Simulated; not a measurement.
**TiO2: geometry relaxation**

TiO2 (12 atoms in the cell), computed with DFT PBEsol, scalar-relativistic, plane waves, PAW, no spin polarisation.

The structure derives from a Materials Project entry. Figures and captions count atoms from 1; the log counts them from 0 in places.

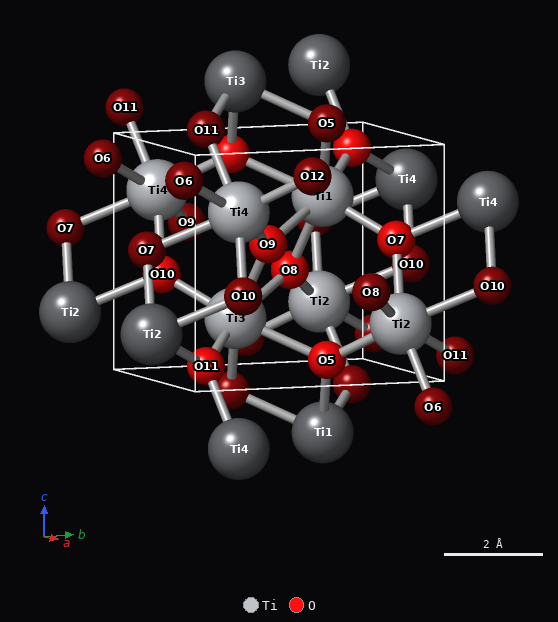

*The input geometry (ball-and-stick view of the cell of the calculation, seen slightly off an axis; neighbours outside the cell are drawn fainter; atoms are numbered from 1 in the order of the input).*

## Input
```yaml
crystal:
  lattice:
    - [4.5377931366, 0.0, 0.0]
    - [0.0, 5.4949478188, 0.0]
    - [0.0, 0.0, 4.8789254403]
  atoms:
    - { symbol: Ti, position: [0.5, 0.6751292633, 0.75] }
    - { symbol: Ti, position: [0.0, 0.8248707367, 0.25] }
    - { symbol: Ti, position: [0.5, 0.3248707367, 0.25] }
    - { symbol: Ti, position: [0.0, 0.1751292633, 0.75] }
    - { symbol: O, position: [0.7284324575, 0.6182171587, 0.0812061765] }
    - { symbol: O, position: [0.2284324575, 0.8817828413, 0.9187938235] }
    - { symbol: O, position: [0.7715675425, 0.8817828413, 0.5812061765] }
    - { symbol: O, position: [0.2715675425, 0.6182171587, 0.4187938235] }
    - { symbol: O, position: [0.7284324575, 0.3817828413, 0.5812061765] }
    - { symbol: O, position: [0.2284324575, 0.1182171587, 0.4187938235] }
    - { symbol: O, position: [0.7715675425, 0.1182171587, 0.0812061765] }
    - { symbol: O, position: [0.2715675425, 0.3817828413, 0.9187938235] }
basis:
  ecutwfc: 420
kpoints:
  mp_grid: { grid: [6, 4, 6] }
hamiltonian:
  xc: pbesol
scf:
  occupations: { method: fixed }
output:
  forces: true
  stress: true
  eigenvalues: true
relax:
  adjacent_minimum: "off"
  f_tol: 0.001
  max_steps: 60
  cell: { stress_tol: 0.01 }
```

Machine: 4 threads of Arm Neoverse V1, 24 GiB of memory available, shared host.

Launched with:
```bash
dft run input.yaml --threads 4 --pin off --max-ram 10240MiB --backend cpu --events-out ev --progress --plain --runs-dir out
```

## Log
```
Engine: dft, aarch64-unknown-linux-gnu
Pseudopotentials: kind: paw
Pseudopotential: Ti, paw, valence charge 12, recommended cutoff 420 eV (normal), Ti.paw
Pseudopotential: O, paw, valence charge 6, recommended cutoff 420 eV (normal), O.paw
Functional definition: PBEsol
  exchange = pbesol_x
  correlation = pbesol_c
Crystal: 12 atoms, lattice volume = 121.656 Å³
Basis set: ecut = 420 eV, 2393 PW (Γ), exchange–correlation on 64×80×72 points (8 copies of the dense FFT grid, shifted against one another)
Bands: 60, of which v1, the nominal top of the filled ones, is band 48 counted from 1 (47 counted from 0)
Symmetry: 8 space group operations
Space group: Pbcn (ITA 60), of the structure as read, at distance tolerance 5.0e-5 Å
k-points: 48 of 144
Non-local potential: Ti, projectors of the file, l = 0: 3, l = 1: 2, l = 2: 3, l = 3: 1
Non-local potential: O, projectors of the file, l = 0: 2, l = 1: 2, l = 2: 1
PAW form: soft (Blöchl's): semilocal exchange-correlation on the pseudo side does not see the compensation charge
PAW frozen core: Ti, regenerated for the run's functional, and the local potential with it (the file was generated under x = pbe(κ = 0.804, μ = 0.2195149727645171), c = pbe(β = 0.06672455060314922))
PAW frozen core: O, regenerated for the run's functional, and the local potential with it (the file was generated under x = pbe(κ = 0.804, μ = 0.2195149727645171), c = pbe(β = 0.06672455060314922))
PAW one-centre angular grid: Ti, 590 points (default); XC on 64 Gauss nodes
PAW one-centre angular grid: O, 110 points (default); XC on 64 Gauss nodes
Initial density: superposition of atomic densities (neutral atoms: chi_scale 0, normalization atom), corrected by the library's trained network
Initial wavefunctions: pseudopotential atomic-orbital guess
Functional: x = pbesol(κ = 0.804, μ = 0.12345679012345678), c = pbesol(β = 0.046)
SCF iter   1: F=—  HF=-14399.388629 eV  |F-HF|=—  |Δ(HF+E_count)|=         —  Δρ=2.00e-2  dr2=3.93e-1  ethr=1.77e-3  ⟨swp⟩=3.1  Hψ=9541  notcnv=0  defer=321
preconditioner: auto → Resta (q_TF=auto, 2.623 Å⁻¹)  ε∞=9.0  [insulator: Δε(μ)=2.495 eV  Ē_g=9.506 eV  n_scr=30 (ndim 8)  ℏωp=26.9 eV  f_vac=0.015  ε∞_Penn≈9.0]
SCF iter   2: F=—  HF=-14399.320360 eV  |F-HF|=—  |Δ(HF+E_count)|=   6.83e-2  Δρ=9.08e-3  dr2=8.96e-2  ethr=4.10e-4  ⟨swp⟩=2.0  Hψ=4876  notcnv=0  defer=458
SCF iter   3: F=—  HF=-14399.304551 eV  |F-HF|=—  |Δ(HF+E_count)|=   1.58e-2  Δρ=2.89e-3  dr2=7.07e-3  ethr=9.33e-5  ⟨swp⟩=2.0  Hψ=3851  notcnv=0  defer=457
SCF iter   4: F=—  HF=-14399.303276 eV  |F-HF|=—  |Δ(HF+E_count)|=   1.28e-3  Δρ=6.89e-4  dr2=3.77e-4  ethr=7.37e-6  ⟨swp⟩=2.5  Hψ=4741  notcnv=0  defer=469
SCF iter   5: F=—  HF=-14399.303375 eV  |F-HF|=—  |Δ(HF+E_count)|=   9.85e-5  Δρ=1.01e-4  dr2=1.51e-5  ethr=3.92e-7  ⟨swp⟩=3.0  Hψ=4285  notcnv=0  defer=453
SCF iter   6: F=—  HF=-14399.303225 eV  |F-HF|=—  |Δ(HF+E_count)|=   1.49e-4  Δρ=3.99e-5  dr2=1.67e-6  ethr=1.57e-8  ⟨swp⟩=2.4  Hψ=4776  notcnv=0  defer=299
SCF iter   7: F=-14399.303226 eV  HF=-14399.303226 eV  |F-HF|=3.90e-8  |Δ(HF+E_count)|=   5.58e-7  Δρ=7.52e-6  dr2=9.32e-8  ethr=1.04e-10  ⟨swp⟩=9.1  Hψ=14384  notcnv=0
SCF 1 converged in 7 iterations: F = -14399.303226 eV  dr2 = 9.32e-8
  greatest PAW one-centre occupation: 0.999 electrons in one spin orbital (limit 2), on the Ti atom at site 3 (counted from 0), in its partial waves of l = 0
relax step   1: F+E_penalty+E_count = -14399.30322593 eV  Δ(F+E_penalty+E_count) = +0.000e0 eV  max|allowed force component| = 4.563e-4 eV/Å  Δτ_max = 0.0000 Å  P = -0.005 GPa  Ω = 121.656 Å³  (7 SCF iters, dr2 threshold 1.00e-7 eV, accepted)
Initial density: handed on by an earlier stage of this run
Initial wavefunctions: pseudopotential atomic-orbital guess (no wavefunctions were taken with the density)
iter 1 solved again at ethr=3.69e-9 eV; its pass at ethr=3.10e-3 eV (dr2=3.55e-6 eV) is discarded
SCF iter   1: F=—  HF=-14399.303381 eV  |F-HF|=—  |Δ(HF+E_count)|=         —  Δρ=7.77e-6  dr2=9.60e-8  ethr=3.69e-9  ⟨swp⟩=4.0  Hψ=17898  notcnv=0  defer=468
preconditioner: auto → Resta (q_TF=auto, 2.623 Å⁻¹)  ε∞=8.8  [insulator: Δε(μ)=2.660 eV  Ē_g=9.616 eV  n_scr=30 (ndim 8)  ℏωp=26.9 eV  f_vac=0.013  ε∞_Penn≈8.8]
SCF iter   2: F=—  HF=-14399.303226 eV  |F-HF|=—  |Δ(HF+E_count)|=   1.55e-4  Δρ=5.30e-6  dr2=4.30e-8  ethr=1.00e-10  ⟨swp⟩=2.0  Hψ=4121  notcnv=0  defer=468
SCF iter   3: F=—  HF=-14399.303226 eV  |F-HF|=—  |Δ(HF+E_count)|=   2.36e-8  Δρ=3.93e-6  dr2=2.65e-8  ethr=4.48e-11  ⟨swp⟩=2.0  Hψ=3708  notcnv=0  defer=468
SCF iter   4: F=—  HF=-14399.303226 eV  |F-HF|=—  |Δ(HF+E_count)|=   1.06e-8  Δρ=8.89e-7  dr2=4.91e-10  ethr=2.76e-11  ⟨swp⟩=2.0  Hψ=3726  notcnv=0  defer=468
SCF iter   5: F=—  HF=-14399.303226 eV  |F-HF|=—  |Δ(HF+E_count)|=  2.09e-10  Δρ=3.10e-7  dr2=4.82e-11  ethr=1.00e-12  ⟨swp⟩=2.4  Hψ=4015  notcnv=0  defer=468
SCF iter   6: F=-14399.303226 eV  HF=-14399.303226 eV  |F-HF|=1.82e-12  |Δ(HF+E_count)|=  4.00e-11  Δρ=5.99e-8  dr2=8.57e-13  ethr=1.00e-12  ⟨swp⟩=10.4  Hψ=15522  notcnv=0
SCF 2 converged in 6 iterations: F = -14399.303226 eV  dr2 = 8.57e-13
relax step   2: F+E_penalty+E_count = -14399.30322595 eV  Δ(F+E_penalty+E_count) = -2.454e-8 eV  max|allowed force component| = 4.213e-4 eV/Å  Δτ_max = 0.0000 Å  P = -0.005 GPa  Ω = 121.656 Å³  stress off target by 7.70e-3 GPa  SCF on the basis re-selected at this cell (its energy is not comparable with the rows above)  (6 SCF iters)
```

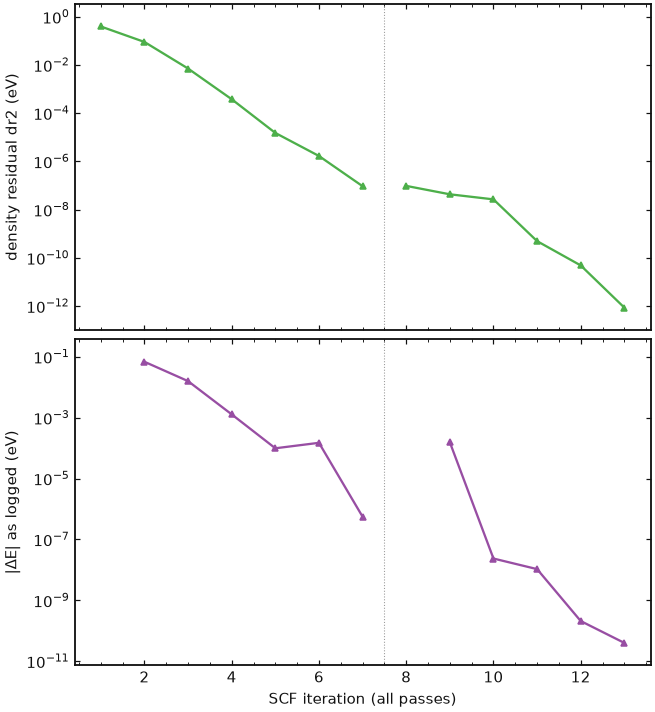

*Convergence of the self-consistent field: density residual dr2 and size of the energy change against the SCF iteration. The dotted lines part the SCF passes of the relaxation: geometry steps, rejected trials and re-solves on a re-selected basis.*

The passes take 7 and 6 iterations.

```
basis re-selected at this cell: Δ(F+E_penalty+E_count) = -2.454e-8 eV, ΔP = +0.000 GPa vs the last step (what re-selecting the basis moved, of the pressure what is left beyond the Pulay correction that the steps carried, after the strain that the cell walked since its last selection, with what the two solves' SCF thresholds leave and, on support functions, any second-order correction that the steps lacked; it is no measure of the basis error at this ecutwfc). This SCF's stress stands 7.70e-3 GPa from its target on what of the cell is left free (relax.cell.stress_tol is 1.00e-2 GPa) and its largest allowed force component is 4.21e-4 eV/Å (relax.f_tol is 1.00e-3 eV/Å): within both
SCF converged after 6 iterations
Free energy (F): -14399.303226 eV
Harris-Foulkes:  -14399.303226 eV  (|F-HF|=1.82e-12)
Internal energy: -14399.303226 eV  (E = F + TS)
E sigma→0 (E₀):  -14399.303226 eV
Fermi energy:    9.024586 eV
--- Per-component energies (eV) ---
  E_band       = -743.551724
  E_kinetic    = 2489.682335
  E_local      = -5938.501956  (includes V_loc(G=0)·N_el)
  E_nonlocal   = 401.463664
  E_hartree    = 2247.358183
  E_xc         = -974.331998
  E_vxc        = -1240.308170  (∫ρ·V_xc dr)
  E_paw        = -5298.118812  (= ΣΔE_a)
  E_vpaw       = -950.623962  (= ΣTr[D̂ρ^β])
  E_aug_tail   = 0.019977  (compensation charges beyond the density's cutoff)
  E_ewald      = -7327.714461
  E_core_change = 0.839841  (= ΣΔE_core)
  E_smearing   = -0.000000  (= −TS)
  E_closure    = -0.000000  (closes the sum)
  Σ components = -14399.303226   (vs F -14399.303226, Δ=0.00e0)
--- Forces (eV/Å), atoms counted from 1 ---
  atom   1  Ti     0.00000000     0.00005870     0.00000000
  atom   2  Ti    -0.00000000    -0.00005870    -0.00000000
  atom   3  Ti    -0.00000000    -0.00005870    -0.00000000
  atom   4  Ti    -0.00000000     0.00005870     0.00000000
  atom   5  O      0.00042133    -0.00015265    -0.00030338
  atom   6  O      0.00042133     0.00015265     0.00030338
  atom   7  O     -0.00042133     0.00015265    -0.00030338
  atom   8  O     -0.00042133    -0.00015265     0.00030338
  atom   9  O      0.00042133     0.00015265    -0.00030338
  atom  10  O      0.00042133    -0.00015265     0.00030338
  atom  11  O     -0.00042133    -0.00015265    -0.00030338
  atom  12  O     -0.00042133     0.00015265     0.00030338
  max |Σ_I F_I| component: 5.20e-18 eV/Å
--- Stress (GPa, compression-positive) ---
       -0.006785       0.000000       0.000000
        0.000000      -0.007700       0.000000
        0.000000       0.000000       0.000606
  P = ⅓ Tr σ = -0.0046 GPa (-0.046 kbar)
--- Band table (eV; the first three rows and the last of 48) ---
  k-point 0: bands = ["-47.0179", "-46.9933", "-46.9857", "-46.9791", "-23.6115", "-23.5207", "-23.4950", "-23.4323", "-23.4126", "-23.4108", "-23.3848", "-23.3625", "-23.3063", "-23.3033", "-23.2826", "-23.2806", "-8.7745", "-7.5114", "-7.3461", "-7.1380", "-7.1202", "-7.0660", "-6.8714", "-6.7709", "3.8923", "4.0148", "4.5245", "4.5501", "4.9717", "5.0471", "5.2464", "5.5856", "5.8552", "5.8770", "6.4997", "6.5111", "6.6638", "6.7869", "6.7920", "7.1887", "7.3928", "7.5291", "8.1104", "8.4847", "8.4983", "8.6165", "9.0121", "9.0246", "11.7455", "11.7516", "11.8945", "11.9180", "11.9323", "12.3927", "12.7331", "12.7562", "12.9367", "13.1636", "13.5647", "13.8429"]
  k-point 1: bands = ["-47.0153", "-46.9928", "-46.9862", "-46.9817", "-23.5929", "-23.5387", "-23.4837", "-23.4833", "-23.3881", "-23.3855", "-23.3688", "-23.3551", "-23.3163", "-23.3095", "-23.2991", "-23.2848", "-8.6717", "-7.5143", "-7.3825", "-7.2570", "-7.0120", "-7.0045", "-6.9618", "-6.8073", "4.0052", "4.2575", "4.4785", "4.5290", "4.5632", "5.1513", "5.3684", "5.4413", "5.8069", "5.9416", "6.3697", "6.6509", "6.6914", "6.8976", "7.0028", "7.0137", "7.4089", "7.7892", "7.9591", "8.1849", "8.3582", "8.6601", "8.8996", "8.9799", "11.8288", "11.8556", "11.8752", "11.9302", "12.0758", "12.3291", "12.7045", "12.8035", "13.0472", "13.2416", "13.4976", "13.8706"]
  k-point 2: bands = ["-47.0082", "-46.9914", "-46.9888", "-46.9876", "-23.5608", "-23.5417", "-23.5334", "-23.4541", "-23.4004", "-23.3543", "-23.3504", "-23.3500", "-23.3271", "-23.3249", "-23.3187", "-23.2956", "-8.3870", "-7.6383", "-7.4253", "-7.3610", "-7.0782", "-6.9264", "-6.9142", "-6.9040", "4.1260", "4.1729", "4.5579", "4.6165", "4.9338", "4.9491", "5.2454", "5.4484", "5.7057", "6.0788", "6.2987", "6.4334", "6.7767", "6.9841", "7.1398", "7.1680", "7.2162", "7.5772", "7.8678", "8.1407", "8.2331", "8.7170", "8.7788", "8.8389", "11.7668", "11.7824", "12.0166", "12.0428", "12.4195", "12.5162", "12.6407", "12.9135", "13.1399", "13.2717", "13.4160", "13.8277"]
  k-point 47: bands = ["-46.9939", "-46.9939", "-46.9939", "-46.9939", "-23.5569", "-23.5569", "-23.5569", "-23.5569", "-23.3390", "-23.3390", "-23.3390", "-23.3390", "-23.3091", "-23.3091", "-23.3091", "-23.3091", "-7.6462", "-7.6462", "-7.6462", "-7.6462", "-7.0314", "-7.0314", "-7.0314", "-7.0314", "4.4868", "4.4868", "4.4868", "4.4868", "5.0514", "5.0514", "5.0514", "5.0514", "6.2480", "6.2480", "6.2480", "6.2480", "7.2122", "7.2122", "7.2122", "7.2122", "7.7262", "7.7262", "7.7262", "7.7262", "8.2052", "8.2052", "8.2052", "8.2052", "12.0897", "12.0897", "12.0897", "12.0897", "12.5866", "12.5866", "12.5866", "12.5866", "13.0150", "13.0150", "13.0150", "13.0150"]
--- Relaxed structure (1 steps of the walk, 1 accepted, 1 SCFs on fresh bases) ---
  F+E_penalty+E_count = -14399.30322595 eV   max|allowed force component| = 4.213e-4 eV/Å   (the final SCF, on the basis selected at the relaxed cell)
  cell:  # Å, volume = 121.6557 Å³
    - [4.5377931366, 0.0, 0.0]
    - [0.0, 5.4949478188, 0.0]
    - [0.0, 0.0, 4.8789254403]
  atoms:
    - { symbol: Ti, position: [0.5, 0.6751292633, 0.7499999999999999] }
    - { symbol: Ti, position: [0.0, 0.8248707367, 0.24999999999999997] }
    - { symbol: Ti, position: [0.5, 0.3248707367, 0.24999999999999997] }
    - { symbol: Ti, position: [0.0, 0.1751292633, 0.7499999999999999] }
    - { symbol: O, position: [0.7284324575, 0.6182171587, 0.0812061765] }
    - { symbol: O, position: [0.2284324575, 0.8817828413, 0.9187938235] }
    - { symbol: O, position: [0.7715675425, 0.8817828413, 0.5812061764999998] }
    - { symbol: O, position: [0.2715675424999999, 0.6182171587, 0.41879382349999994] }
    - { symbol: O, position: [0.7284324575, 0.3817828413, 0.5812061764999998] }
    - { symbol: O, position: [0.2284324575, 0.1182171587, 0.41879382349999994] }
    - { symbol: O, position: [0.7715675425, 0.1182171587, 0.0812061765] }
    - { symbol: O, position: [0.2715675424999999, 0.3817828413, 0.9187938235] }
```

## Trajectory as extended XYZ (Å, eV, eV/Å), 2 frames, from step=1 to step=2
```
12
Lattice="4.5378 0.0000 0.0000 0.0000 5.4949 0.0000 0.0000 0.0000 4.8789" Properties=species:S:1:pos:R:3:forces:R:3 step=1 energy=-14399.30323 pressure_GPa=-0.00
Ti    2.2689    3.7098    3.6592    0.0000   0.0001   0.0000
Ti    0.0000    4.5326    1.2197    0.0000  -0.0001   0.0000
Ti    2.2689    1.7851    1.2197    0.0000  -0.0001   0.0000
Ti    0.0000    0.9623    3.6592    0.0000   0.0001   0.0000
O     3.3055    3.3971    0.3962    0.0005  -0.0001  -0.0003
O     1.0366    4.8454    4.4827    0.0005   0.0001   0.0003
O     3.5012    4.8454    2.8357   -0.0005   0.0001  -0.0003
O     1.2323    3.3971    2.0433   -0.0005  -0.0001   0.0003
O     3.3055    2.0979    2.8357    0.0005   0.0001  -0.0003
O     1.0366    0.6496    2.0433    0.0005  -0.0001   0.0003
O     3.5012    0.6496    0.3962   -0.0005  -0.0001  -0.0003
O     1.2323    2.0979    4.4827   -0.0005   0.0001   0.0003
12
Lattice="4.5378 0.0000 0.0000 0.0000 5.4949 0.0000 0.0000 0.0000 4.8789" Properties=species:S:1:pos:R:3:forces:R:3 step=2 energy=-14399.30323 pressure_GPa=-0.00
Ti    2.2689    3.7098    3.6592    0.0000   0.0001   0.0000
Ti    0.0000    4.5326    1.2197    0.0000  -0.0001   0.0000
Ti    2.2689    1.7851    1.2197    0.0000  -0.0001   0.0000
Ti    0.0000    0.9623    3.6592    0.0000   0.0001   0.0000
O     3.3055    3.3971    0.3962    0.0004  -0.0002  -0.0003
O     1.0366    4.8454    4.4827    0.0004   0.0002   0.0003
O     3.5012    4.8454    2.8357   -0.0004   0.0002  -0.0003
O     1.2323    3.3971    2.0433   -0.0004  -0.0002   0.0003
O     3.3055    2.0979    2.8357    0.0004   0.0002  -0.0003
O     1.0366    0.6496    2.0433    0.0004  -0.0002   0.0003
O     3.5012    0.6496    0.3962   -0.0004  -0.0002  -0.0003
O     1.2323    2.0979    4.4827   -0.0004   0.0002   0.0003
```

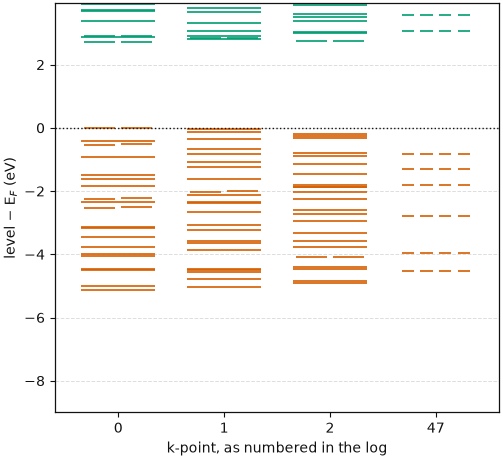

*Kohn–Sham levels near the Fermi level (dotted) at the few k-points that the log prints; levels within 0.02 eV of each other stand side by side.*

Among these points the highest filled and lowest empty levels are 2.72 eV apart; the gap on the full mesh, 2.66 eV, has an edge at a point that isn't printed.

## Key numbers

| quantity | value |
| --- | --- |
| outcome | converged |
| space group (tolerance 0.01 Å) | Pbcn (60) |
| electrons treated | 96 |
| free energy | −14399.3032 eV |
| Fermi energy | 9.025 eV |
| gap on the k-point mesh | 2.66 eV |
| pressure | 0.00 GPa |
| final volume | 121.66 Å³ |
| largest force (length of the vector) at the end | 0.001 eV/Å |
| final cell | a = 4.538 Å, b = 5.495 Å, c = 4.879 Å, α = 90.00°, β = 90.00°, γ = 90.00° |
| wall time | 15 s (CPU time 59 s) |
| peak memory | 0.65 GiB |
